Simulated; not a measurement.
# Direct or indirect: AgI (F-43m)

Space group F-43m (No. 216). a = 6.473 Å, b = 6.473 Å, c = 6.473 Å, α = 90.00°, β = 90.00°, γ = 90.00°
| atom | site | symmetry | x | y | z |
| --- | --- | --- | --- | --- | --- |
| I | 4c | -43m | 0.2500 | 0.2500 | 0.2500 |
| Ag | 4a | -43m | 0.0000 | 0.0000 | 0.0000 |

Method: PBE, independent particles, without spin-orbit coupling, line width 0.1 eV (Gaussian). The band structure gives a fundamental gap of 1.34 eV. The spectrum of vertical transitions near the edge:

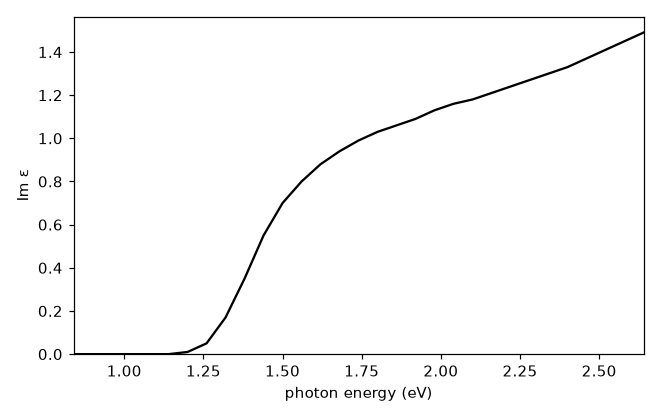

**Question.** Is the gap direct or indirect, and about where do vertical transitions set in?

**Answer.** Direct: the band path has its least direct gap at the fundamental one, 1.34 eV, and the curves rise from there. Lines are broadened by 0.1 eV, which spreads the edge.

Wall times of the underlying runs (PBE, AgI, 2 atoms, k-mesh 6×6×6, cutoff 420 eV), all on 4 threads of Intel Xeon Platinum 8259CL at 2.50GHz (Skylake/Cascade Lake), shared host:

| run | dense mesh | wall time |
| --- | --- | --- |
| SCF and bands | – | 3.3 s |
| SCF and optical response | 10×10×10 | 28 s |
